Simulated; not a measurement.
# Charge states of H_i in CaO

An H interstitial, placed at a bond centre next to O (H_i) in CaO (Fm3̄m), in a supercell of 54 atoms. The total energies were computed with PBEsol, at geometries from r²SCAN. Formation energies are given with chemical potentials of the pure elements. The solid line is the lowest formation energy, dotted lines continue each charge state, and the slope is the charge.

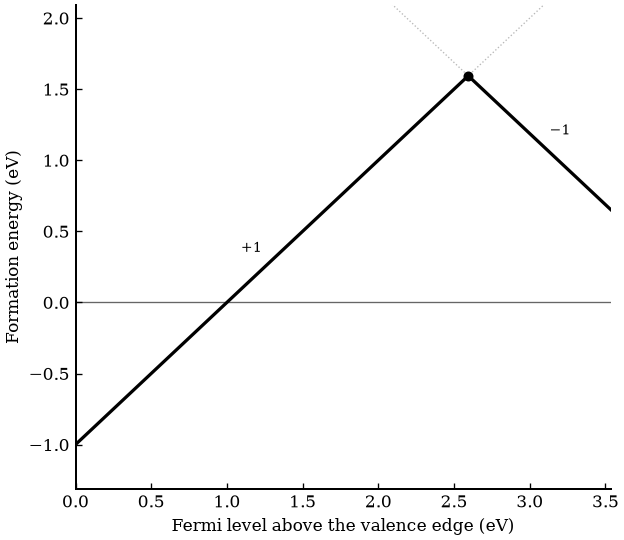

## Read from the plot

1. Which charge state is the lowest with the Fermi level 2.8 eV above the valence edge, and what does the defect cost there?
2. Where is the level ε(+1/−1)?

## Answers

1. −1, at 1.39 eV.
2. 2.59 eV above the valence edge, which is 0.94 eV below the conduction edge.

Where a line runs below zero the crystal would take up the defect until the Fermi level has moved. Charge states from +1 to −1 were run. Only this site was run; in some charge states another one may be lower. The corrections for finite cell size reach 0.18 eV. The gap of 3.53 eV is that of PBEsol, which is as a rule too small; with a hybrid functional levels can move by an eV or more too. H is taken from the pure element. If one of its compounds is more stable under these conditions, the defect costs more, by the same amount in every charge state.

Wall times in the study that this comes from, which may hold more runs than are used here, all on 4 threads of Arm Neoverse V1, shared host:

| run | level | formula | atoms | charge | k-mesh | cutoff | wall time |
| --- | --- | --- | --- | --- | --- | --- | --- |
| SCF | PBEsol | Ca27HO27 | 55 | -1 | 1×1×1 | 420 eV | 20 s |
| SCF | PBEsol, spin-polarised | Ca27HO27 | 55 | 0 | 1×1×1 | 420 eV | 48 s |
| SCF | PBEsol | Ca27HO27 | 55 | +1 | 1×1×1 | 420 eV | 25 s |
| SCF and bands | PBEsol | CaO | 2 | 0 | 3×3×3 | 420 eV | 0.7 s |
| place-levels (post-processing) | PBEsol | Ca27HO27 | 55 | 0 | – | – | 0.18 s |

Each time is that of one step. Some steps read the files of earlier runs, which need not all be listed here.
